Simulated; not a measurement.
# BaLiF3 (Pm-3m): H_i (6-fold void), q = +1

How does the lattice of BaLiF3 (Pm-3m) respond to H_i (6-fold void) at charge +1, and which states lie at the filling edge? The model is a cell of 80 host atoms with 1 H put in.

Main program and level: unnamed code; plane-wave PAW DFT, PBEsol; relaxation and single points of a defect supercell at fixed charge in a uniform background.

### 1. The structure

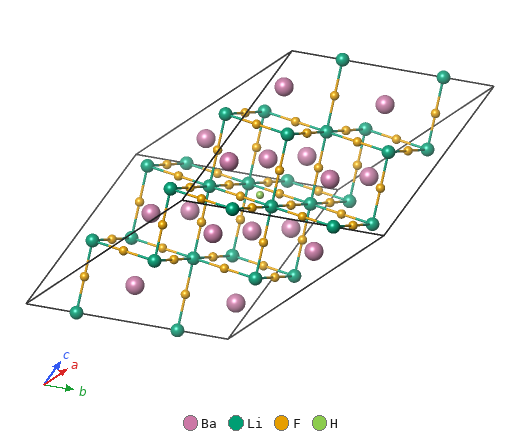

Start, viewed from a free direction; barium pink, lithium teal, fluorine orange, hydrogen green. Some periodic images of atoms are drawn too.

The cell holds 81 atoms: 16 Ba, 16 Li, 48 F and 1 H. Cell: a = 11.197 Å, b = 11.197 Å, c = 11.197 Å, α = 60.0°, β = 60.0°, γ = 60.0°. It derives from BaLiF3 (space group Pm-3m). Nearest the centre at fractional (0.625, 0.375, 0.625): H81 at 0.00 Å, F58 at 1.98 Å, F55 at 1.98 Å, Ba52 at 1.98 Å, F76 at 1.98 Å, F77 at 1.98 Å, Ba71 at 1.98 Å, Li53 at 2.80 Å. The cell carries charge +1.

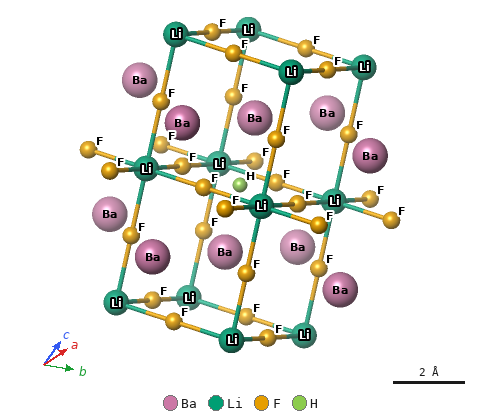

The atoms within 5 Å of the centre.

Coordinates:

```xyz
81
Lattice="0.0000 7.9172 7.9172 7.9172 0.0000 7.9172 7.9172 7.9172 0.0000" Properties=species:S:1:pos:R:3 pbc="T T T"
Ba    0.0000    0.0000    0.0000
Ba    3.9586    3.9586    3.9586
Li    1.9793    1.9793    1.9793
Li    5.9379    5.9379    5.9379
F     3.9586    1.9793    1.9793
F     0.0000    1.9793    1.9793
F     1.9793    1.9793    0.0000
F     1.9793    1.9793    3.9586
F     1.9793    0.0000    1.9793
F     1.9793    3.9586    1.9793
Ba    3.9586    3.9586    0.0000
Ba    7.9172    7.9172    3.9586
Li    5.9379    5.9379    1.9793
Li    9.8965    9.8965    5.9379
F     7.9172    5.9379    1.9793
F     3.9586    5.9379    1.9793
F     5.9379    5.9379    0.0000
F     5.9379    5.9379    3.9586
F     5.9379    3.9586    1.9793
F     5.9379    7.9172    1.9793
Ba    3.9586    0.0000    3.9586
Ba    7.9172    3.9586    7.9172
Li    5.9379    1.9793    5.9379
Li    9.8965    5.9379    9.8965
F     7.9172    1.9793    5.9379
F     3.9586    1.9793    5.9379
F     5.9379    1.9793    3.9586
F     5.9379    1.9793    7.9172
F     5.9379    0.0000    5.9379
F     5.9379    3.9586    5.9379
Ba    7.9172    3.9586    3.9586
Ba   11.8758    7.9172    7.9172
Li    9.8965    5.9379    5.9379
Li   13.8551    9.8965    9.8965
F    11.8758    5.9379    5.9379
F     7.9172    5.9379    5.9379
F     9.8965    5.9379    3.9586
F     9.8965    5.9379    7.9172
F     9.8965    3.9586    5.9379
F     9.8965    7.9172    5.9379
Ba    0.0000    3.9586    3.9586
Ba    3.9586    7.9172    7.9172
Li    1.9793    5.9379    5.9379
Li    5.9379    9.8965    9.8965
F     3.9586    5.9379    5.9379
F     0.0000    5.9379    5.9379
F     1.9793    5.9379    3.9586
F     1.9793    5.9379    7.9172
F     1.9793    3.9586    5.9379
F     1.9793    7.9172    5.9379
Ba    3.9586    7.9172    3.9586
Ba    7.9172   11.8758    7.9172
Li    5.9379    9.8965    5.9379
Li    9.8965   13.8551    9.8965
F     7.9172    9.8965    5.9379
F     3.9586    9.8965    5.9379
F     5.9379    9.8965    3.9586
F     5.9379    9.8965    7.9172
F     5.9379    7.9172    5.9379
F     5.9379   11.8758    5.9379
Ba    3.9586    3.9586    7.9172
Ba    7.9172    7.9172   11.8758
Li    5.9379    5.9379    9.8965
Li    9.8965    9.8965   13.8551
F     7.9172    5.9379    9.8965
F     3.9586    5.9379    9.8965
F     5.9379    5.9379    7.9172
F     5.9379    5.9379   11.8758
F     5.9379    3.9586    9.8965
F     5.9379    7.9172    9.8965
Ba    7.9172    7.9172    7.9172
Ba   11.8758   11.8758   11.8758
Li    9.8965    9.8965    9.8965
Li   13.8551   13.8551   13.8551
F    11.8758    9.8965    9.8965
F     7.9172    9.8965    9.8965
F     9.8965    9.8965    7.9172
F     9.8965    9.8965   11.8758
F     9.8965    7.9172    9.8965
F     9.8965   11.8758    9.8965
H     7.9172    9.8965    7.9172
```

The host's dielectric constants go in as inputs: 2.69 for the electrons alone, 15.66 with the ions, computed on the host (DFPT, PBEsol).

The cell's shortest repeat is 11.2 Å.

### 2. Geometry, PBEsol

Each atom starts 0.05 Å or so off its site in a random direction: a symmetric start keeps its symmetry, and would miss off-centre moves and Jahn–Teller distortions. Forces are taken at the zone centre alone. The cell holds 1 electron fewer than the neutral one, with a uniform background that keeps it neutral on the whole.

Input file qp1.relax/input.yaml:

```yaml
crystal:
  lattice:
    - [0.0, 3.95861044, 3.95861044]
    - [3.95861044, 0.0, 3.95861044]
    - [3.95861044, 3.95861044, 0.0]
  atoms:
    - { symbol: Ba, position: [0.0, 0.0, 0.0] }
    - { symbol: Ba, position: [0.5, 0.5, 0.5] }
    - { symbol: Li, position: [0.25, 0.25, 0.25] }
    - { symbol: Li, position: [0.75, 0.75, 0.75] }
    - { symbol: F, position: [0.0, 0.5, 0.5] }
    - { symbol: F, position: [0.5, 0.0, 0.0] }
    - { symbol: F, position: [0.0, 0.0, 0.5] }
    - { symbol: F, position: [0.5, 0.5, 0.0] }
    - { symbol: F, position: [0.0, 0.5, 0.0] }
    - { symbol: F, position: [0.5, 0.0, 0.5] }
  supercell: [2, 2, 2]
  defects: [{ interstitial: { symbol: H, position: [0.625, 0.375, 0.625] } }]
total_charge: 1
basis:
  ecutwfc: 420
  xc_grid: 2
hamiltonian:
  xc: pbesol
kpoints:
  mp_grid: { grid: [1, 1, 1] }
scf:
  occupations: { method: fixed }
  max_iter: 60
output:
  forces: true
  charged_corrections: { epsilon: 2.69, static_epsilon: 15.66 }
relax:
  f_tol: 0.02
  max_steps: 80
  random_displacement: { amplitude: 0.05, seed: 527 }
checkpoint:
  write: "../qp1.relax.run"
  compress: false
  write_wavefunctions: true
  write_every: 100000
```

On the command line:

```console
$ dft run input.yaml --threads 4 --pin off --max-ram 6594MiB --backend cpu --events-out ev --progress --plain --runs-dir out
```

Numbers of over 12 decimals in the logs are rounded to 6 here.

What it wrote:

```text
[... repeated set-up lines and file paths are left out, and long positions are rounded to six places ...]
Engine: dft, x86_64-unknown-linux-gnu
Pseudopotentials: kind: paw
Pseudopotential: Ba, paw, valence charge 10, recommended cutoff 420 eV (normal), Ba.paw
Pseudopotential: Li, paw, valence charge 3, recommended cutoff 420 eV (normal), Li.paw
Pseudopotential: F, paw, valence charge 7, recommended cutoff 420 eV (normal), F.paw
Pseudopotential: H, paw, valence charge 1, recommended cutoff 420 eV (normal), H.paw
Functional definition: PBEsol
  exchange = pbesol_x
  correlation = pbesol_c
Crystal: 81 atoms, lattice volume = 992.541 Å³
Basis set: ecut = 420 eV, 19579 PW (Γ), exchange–correlation on 150×150×150 points (8 copies of the dense FFT grid, shifted against one another)
Bands: 353, of which v1, the nominal top of the filled ones, is band 272 counted from 1 (271 counted from 0)
Symmetry: 1 space group operations
k-points: 1
Non-local potential: Ba, projectors of the file, l = 0: 3, l = 1: 2, l = 2: 2, l = 3: 2
Non-local potential: Li, projectors of the file, l = 0: 3, l = 1: 2, l = 2: 1
Non-local potential: F, projectors of the file, l = 0: 2, l = 1: 2, l = 2: 1
Non-local potential: H, projectors of the file, l = 0: 2, l = 1: 1
PAW form: soft (Blöchl's): semilocal exchange-correlation on the pseudo side does not see the compensation charge
PAW frozen core: Ba, regenerated for the run's functional, and the local potential with it (the file was generated under x = pbe(κ = 0.804, μ = 0.219515), c = pbe(β = 0.066725))
PAW frozen core: F, regenerated for the run's functional, and the local potential with it (the file was generated under x = pbe(κ = 0.804, μ = 0.219515), c = pbe(β = 0.066725))
PAW one-centre angular grid: Ba, 194 points (default); XC on 64 Gauss nodes
PAW one-centre angular grid: Li, 110 points (default); XC on 64 Gauss nodes
PAW one-centre angular grid: F, 110 points (default); XC on 64 Gauss nodes
PAW one-centre angular grid: H, 110 points (default); XC on 64 Gauss nodes
Initial density: superposition of atomic densities (neutral atoms scaled as one to the charged cell's electrons: chi_scale 0, normalization atom), corrected by the library's trained network
Initial wavefunctions: pseudopotential atomic-orbital guess
Functional: x = pbesol(κ = 0.804, μ = 0.123457), c = pbesol(β = 0.046)
SCF iter   1: F=—  HF=-135638.382692 eV  |F-HF|=—  |Δ(HF+E_count)|=         —  Δρ=1.85e-2  dr2=6.53e0  ethr=1.77e-3  ⟨swp⟩=5.0  Hψ=1118  notcnv=0  defer=79
preconditioner: auto → Resta (q_TF=auto, 2.468 Å⁻¹)  ε∞=3.3  [insulator: Δε(μ)=4.003 eV  Ē_g=17.680 eV  n_scr=258 (ndim 8)  ℏωp=26.7 eV  f_vac=0.000  ε∞_Penn≈3.3]
SCF iter   2: F=—  HF=-135636.444580 eV  |F-HF|=—  |Δ(HF+E_count)|=    1.94e0  Δρ=7.97e-3  dr2=1.39e0  ethr=1.20e-3  ⟨swp⟩=4.0  Hψ=569  notcnv=0  defer=78
SCF iter   3: F=—  HF=-135635.977753 eV  |F-HF|=—  |Δ(HF+E_count)|=   4.67e-1  Δρ=3.89e-3  dr2=1.16e-1  ethr=2.56e-4  ⟨swp⟩=6.0  Hψ=542  notcnv=0  defer=79
SCF iter   4: F=—  HF=-135635.949639 eV  |F-HF|=—  |Δ(HF+E_count)|=   2.81e-2  Δρ=1.56e-3  dr2=1.88e-2  ethr=2.14e-5  ⟨swp⟩=4.0  Hψ=614  notcnv=0  defer=79
SCF iter   5: F=—  HF=-135635.945811 eV  |F-HF|=—  |Δ(HF+E_count)|=   3.83e-3  Δρ=6.80e-4  dr2=5.07e-3  ethr=3.45e-6  ⟨swp⟩=4.0  Hψ=521  notcnv=0  defer=79
SCF iter   6: F=—  HF=-135635.946118 eV  |F-HF|=—  |Δ(HF+E_count)|=   3.07e-4  Δρ=2.59e-4  dr2=6.47e-4  ethr=9.32e-7  ⟨swp⟩=3.0  Hψ=596  notcnv=0  defer=79
SCF iter   7: F=—  HF=-135635.946016 eV  |F-HF|=—  |Δ(HF+E_count)|=   1.02e-4  Δρ=4.68e-5  dr2=2.26e-5  ethr=1.19e-7  ⟨swp⟩=2.0  Hψ=533  notcnv=0  defer=79
SCF iter   8: F=-135635.946016 eV  HF=-135635.946022 eV  |F-HF|=6.19e-6  |Δ(HF+E_count)|=   5.89e-6  Δρ=3.50e-5  dr2=8.31e-6  ethr=1.84e-9  ⟨swp⟩=4.0  Hψ=1064  notcnv=0
SCF 1 converged in 8 iterations: F = -135635.946016 eV  dr2 = 8.31e-6
  greatest PAW one-centre occupation: 1.000 electrons in one spin orbital (limit 2), on the Li atom at site 22 (counted from 0), in its partial waves of l = 0
relax step   1: F+E_penalty+E_count = -135635.94601565 eV  Δ(F+E_penalty+E_count) = +0.000e0 eV  max|allowed force component| = 3.273e0 eV/Å  Δτ_max = 0.0000 Å  (8 SCF iters, dr2 threshold 1.00e-5 eV, accepted)
[... the SCF cycles and remarks between the steps are left out from here to the last step ...]
relax step   2: F+E_penalty+E_count = -135637.57460455 eV  Δ(F+E_penalty+E_count) = -1.629e0 eV  max|allowed force component| = 1.296e0 eV/Å  Δτ_max = 0.1959 Å  (7 SCF iters, dr2 threshold 1.00e-4 eV, accepted)
relax step   3: F+E_penalty+E_count = -135638.56363982 eV  Δ(F+E_penalty+E_count) = -9.890e-1 eV  max|allowed force component| = 1.223e0 eV/Å  Δτ_max = 0.1961 Å  (6 SCF iters, dr2 threshold 1.00e-4 eV, accepted)
relax step   4: F+E_penalty+E_count = -135639.14193181 eV  Δ(F+E_penalty+E_count) = -5.783e-1 eV  max|allowed force component| = 2.130e0 eV/Å  Δτ_max = 0.1951 Å  (6 SCF iters, dr2 threshold 1.00e-4 eV, accepted)
relax step   5: F+E_penalty+E_count = -135639.81351439 eV  Δ(F+E_penalty+E_count) = -6.716e-1 eV  max|allowed force component| = 1.901e0 eV/Å  Δτ_max = 0.1971 Å  (5 SCF iters, dr2 threshold 1.00e-4 eV, accepted)
relax step   6: F+E_penalty+E_count = -135640.34863706 eV  Δ(F+E_penalty+E_count) = -5.351e-1 eV  max|allowed force component| = 1.739e0 eV/Å  Δτ_max = 0.1951 Å  (5 SCF iters, dr2 threshold 1.00e-4 eV, accepted)
relax step   7: F+E_penalty+E_count = -135640.81766691 eV  Δ(F+E_penalty+E_count) = -4.690e-1 eV  max|allowed force component| = 8.338e-1 eV/Å  Δτ_max = 0.1952 Å  (6 SCF iters, dr2 threshold 1.00e-4 eV, accepted)
relax step   8: F+E_penalty+E_count = -135641.09718295 eV  Δ(F+E_penalty+E_count) = -2.795e-1 eV  max|allowed force component| = 4.397e-1 eV/Å  Δτ_max = 0.2000 Å  (5 SCF iters, dr2 threshold 1.00e-4 eV, accepted)
relax step   9: F+E_penalty+E_count = -135641.20307617 eV  Δ(F+E_penalty+E_count) = -1.059e-1 eV  max|allowed force component| = 2.265e-1 eV/Å  Δτ_max = 0.2000 Å  (5 SCF iters, dr2 threshold 4.45e-5 eV, accepted)
relax step  10: F+E_penalty+E_count = -135641.21561403 eV  Δ(F+E_penalty+E_count) = -1.254e-2 eV  max|allowed force component| = 4.915e-2 eV/Å  Δτ_max = 0.0513 Å  (5 SCF iters, dr2 threshold 1.36e-5 eV, accepted)
SCF iter   1: F=—  HF=-135641.215537 eV  |F-HF|=—  |Δ(HF+E_count)|=         —  Δρ=9.97e-4  dr2=3.15e-3  ethr=6.92e-6  ⟨swp⟩=5.0  Hψ=857  notcnv=0  defer=79
SCF iter   2: F=—  HF=-135641.215171 eV  |F-HF|=—  |Δ(HF+E_count)|=   3.67e-4  Δρ=5.07e-4  dr2=7.91e-4  ethr=5.79e-7  ⟨swp⟩=2.0  Hψ=394  notcnv=0  defer=79
SCF iter   3: F=—  HF=-135641.215158 eV  |F-HF|=—  |Δ(HF+E_count)|=   1.32e-5  Δρ=1.21e-4  dr2=8.81e-5  ethr=1.45e-7  ⟨swp⟩=3.0  Hψ=550  notcnv=0  defer=73
SCF iter   4: F=—  HF=-135641.216742 eV  |F-HF|=—  |Δ(HF+E_count)|=   1.58e-3  Δρ=2.97e-5  dr2=7.10e-6  ethr=1.62e-8  ⟨swp⟩=3.0  Hψ=549  notcnv=0  defer=72
SCF iter   5: F=—  HF=-135641.216743 eV  |F-HF|=—  |Δ(HF+E_count)|=   5.70e-7  Δρ=9.18e-6  dr2=6.16e-7  ethr=1.31e-9  ⟨swp⟩=3.0  Hψ=570  notcnv=0  defer=72
SCF iter   6: F=—  HF=-135641.216743 eV  |F-HF|=—  |Δ(HF+E_count)|=   4.13e-8  Δρ=6.03e-6  dr2=2.06e-7  ethr=1.84e-11  ⟨swp⟩=5.0  Hψ=1444  notcnv=0
SCF iter   7: F=-135641.216743 eV  HF=-135641.216743 eV  |F-HF|=1.19e-9  |Δ(HF+E_count)|=   3.67e-8  Δρ=1.06e-6  dr2=7.36e-9  ethr=1.84e-11  ⟨swp⟩=4.0  Hψ=1139  notcnv=0
SCF 11 converged in 7 iterations: F = -135641.216743 eV  dr2 = 7.36e-9
relax step  11: F+E_penalty+E_count = -135641.21674260 eV  Δ(F+E_penalty+E_count) = -1.129e-3 eV  max|allowed force component| = 1.574e-2 eV/Å  Δτ_max = 0.0167 Å  (7 SCF iters, accepted)
NSCF: frozen V_eff on 1 k-points
the band table was solved once a step of the walk had ended and its energy, with any forces and stress, was formed, with the checks that follow a solve (1611 applications of the Hamiltonian). They found nothing against the state; [...]
SCF converged after 7 iterations
Free energy (F): -135641.216743 eV
Harris-Foulkes:  -135641.216743 eV  (|F-HF|=1.19e-9)
Internal energy: -135641.216743 eV  (E = F + TS)
E sigma→0 (E₀):  -135641.216743 eV
Fermi energy:    5.106111 eV
--- Per-component energies (eV) ---
  E_band       = -2272.537696
  E_kinetic    = 13022.182453
  E_local      = -30267.558281  (includes V_loc(G=0)·N_el)
  E_nonlocal   = 3945.694329
  E_hartree    = 11149.665088
  E_xc         = -6671.643790
  E_vxc        = -7334.048989  (∫ρ·V_xc dr)
  E_paw        = -91856.520087  (= ΣΔE_a)
  E_vpaw       = -3938.236410  (= ΣTr[D̂ρ^β])
  E_aug_tail   = 0.097660  (compensation charges beyond the density's cutoff)
  E_ewald      = -34967.594293
  E_core_change = 4.460177  (= ΣΔE_core)
  E_smearing   = -0.000000  (= −TS)
  E_closure    = -0.000000  (closes the sum)
  E_deformation_potential = 18.345578  (in the stress; not in F)
  Σ components = -135641.216743   (vs F -135641.216743, Δ=0.00e0)
--- Forces (eV/Å), atoms counted from 1 ---
  atom   1  Ba     0.00021744     0.00169154     0.00034236
  atom   2  Ba    -0.00010109     0.00010584    -0.00049464
  [... 41 atoms left out ...]
  atom  44  Li    -0.00194149    -0.00015732     0.00278819
  [... 7 atoms left out ...]
  atom  52  Ba     0.00624648     0.01574480     0.00666752
  atom  53  Li    -0.00025871     0.00037115    -0.00014949
  [... 1 atom left out ...]
  atom  55  F     -0.00404862     0.00055682    -0.00512735
  [... 2 atoms left out ...]
  atom  58  F     -0.00659212     0.00036345    -0.00502945
  [... 12 atoms left out ...]
  atom  71  Ba     0.00544996    -0.01498000     0.00626313
  [... 1 atom left out ...]
  atom  73  Li     0.00245923     0.00006091     0.00219462
  [... 2 atoms left out ...]
  atom  76  F      0.00148079    -0.00005871    -0.00322431
  atom  77  F     -0.00054672     0.00000137     0.00115809
  [... 3 atoms left out ...]
  atom  81  H      0.00025822    -0.00148030     0.00433914
  max |Σ_I F_I| component: 2.32e-5 eV/Å
--- Charged-cell corrections in eV (Makov–Payne, q = +1.000 e, ε = 15.660) ---
  F (periodic)     = -135641.216743  (uncorrected; the corrections below are reported, never added to it)
  E_corr1          = +0.133123  (monopole, q²α_M/2εL)
  F Makov-Payne    = -135641.083619  (F + E_corr1; no measured alignment; for a localised charge, not one spread in a band: unchecked)
  no potential alignment in this run, which stands beside a crystal: run the host's input off dft write-host-input, and read the two finished runs by dft place-levels (neither reads a slab, a wire or a sheet, whose cell leaves a vacuum)
--- Band table (eV) ---
  k-point 0: bands = ["-35.4105", "-35.0506", "-35.0499", "-34.9561", [... 345 left out ...] "16.5457", "16.5608", "16.6285", "16.7159"]
--- Relaxed structure (11 steps of the walk, 11 accepted, 0 SCFs on fresh bases) ---
  F+E_penalty+E_count = -135641.21674260 eV   max|allowed force component| = 1.574e-2 eV/Å
  atoms:
    - { symbol: Ba, position: [0.002366, -0.002177, 0.002785] }
    - { symbol: Ba, position: [0.249234, 0.252358, 0.249580] }
    [... 41 atoms left out ...]
    - { symbol: Li, position: [0.875891, 0.383785, 0.373691] }
    [... 7 atoms left out ...]
    - { symbol: Ba, position: [0.761188, 0.252528, 0.761654] }
    - { symbol: Li, position: [0.624658, 0.094027, 0.624889] }
    [... 1 atom left out ...]
    - { symbol: F, position: [0.521811, 0.256029, 0.727761] }
    [... 2 atoms left out ...]
    - { symbol: F, position: [0.725447, 0.256938, 0.524168] }
    [... 12 atoms left out ...]
    - { symbol: Ba, position: [0.487917, 0.525793, 0.488401] }
    [... 1 atom left out ...]
    - { symbol: Li, position: [0.624617, 0.625639, 0.624958] }
    [... 2 atoms left out ...]
    - { symbol: F, position: [0.749757, 0.502813, 0.499783] }
    - { symbol: F, position: [0.500275, 0.501856, 0.749262] }
    [... 3 atoms left out ...]
    - { symbol: H, position: [0.623526, 0.257533, 0.626102] }
```

Wall time 51 s (4 threads of Intel Xeon Platinum 8488C (Sapphire Rapids), shared host); peak memory 1.5 GiB.

The steps of the relaxation:

```csv
step,energy less that of the first step (eV),largest force component (eV/Å)
1,0.0000,3.2726
2,-1.6286,1.2964
3,-2.6176,1.2233
4,-3.1959,2.1296
5,-3.8675,1.9012
6,-4.4026,1.7385
7,-4.8717,0.8338
8,-5.1512,0.4397
9,-5.2571,0.2265
10,-5.2696,0.0491
11,-5.2707,0.0157
```

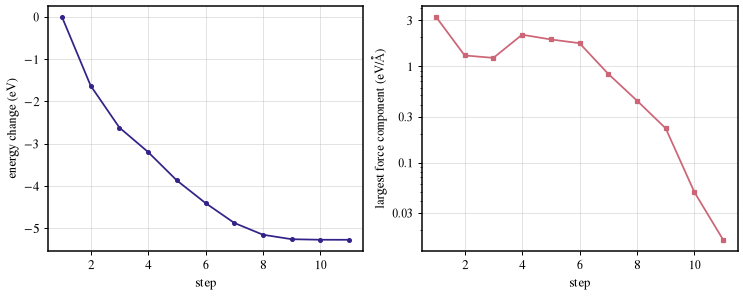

Energy and largest force along the relaxation.

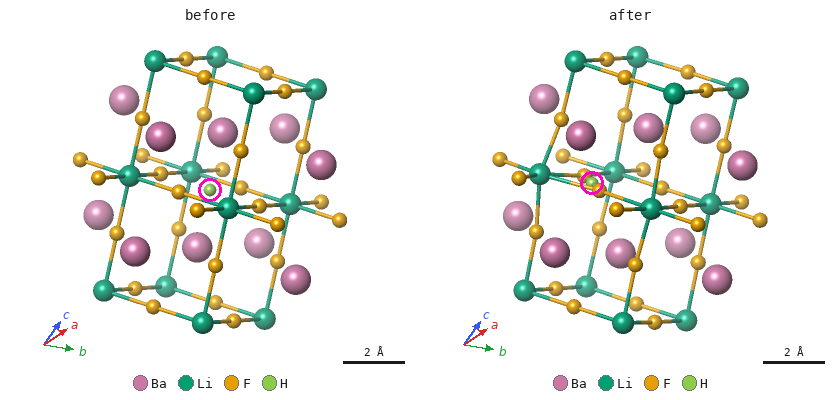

Before and after: the atoms that start within 5 Å of the centre. H81, which moves most, is ringed if it is among them.

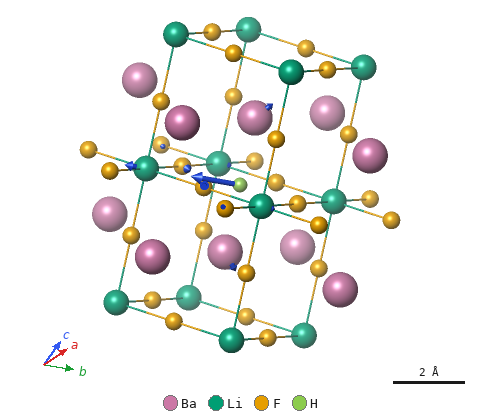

Displacements in the relaxation from the typed sites near the centre, scaled, the mean shift taken out; the longest in the cell stands for 1.31 Å.

The atoms that moved most (Å, from the sites as typed, ahead of the random displacement, the mean shift of all atoms taken out):

```csv
atom,dx,dy,dz,length
H81,-0.921,0.000,-0.937,1.314
Li53,-0.246,0.000,-0.244,0.346
F58,0.247,0.000,-0.135,0.281
F55,-0.128,0.000,0.225,0.258
Ba52,0.113,0.184,0.113,0.244
Ba71,0.113,-0.184,0.113,0.244
Li44,0.060,0.000,0.081,0.100
Li14,0.079,0.000,0.059,0.098
```

The largest force component ends at 0.0157 eV/Å, within the tolerance of 0.02 eV/Å. The energy fell by 5.27 eV, counted from the randomly displaced start.

Neighbours of H81 at the end:

```csv
atom,distance (Å)
F55,1.139
F58,1.141
Li53,1.831
F60,2.460
F59,2.460
Ba52,2.617
Ba71,2.618
F77,3.063
F76,3.088
```

Among the atoms that came to bonding distance: F55–H81 1.14 Å (from 1.98); F58–H81 1.14 Å (from 1.98).

[end of part 1 of 2]

[Logs are printed without paths, hosts, clocks, repeated set-up lines and the standing remarks that a program may print on its own settings, such as how far it seeks lower states.]

[Hosts, paths, dates, database ids (printed as entryN), source tags and the programs' standing remarks are cut or masked in the printed files.]

[A defect's name tells the site on which it was built; relaxed atoms can leave that site.]

[For some hosts the program warned that the k-mesh of the response run may be too coarse for force constants and the static dielectric constant; such warnings are not shown here.]
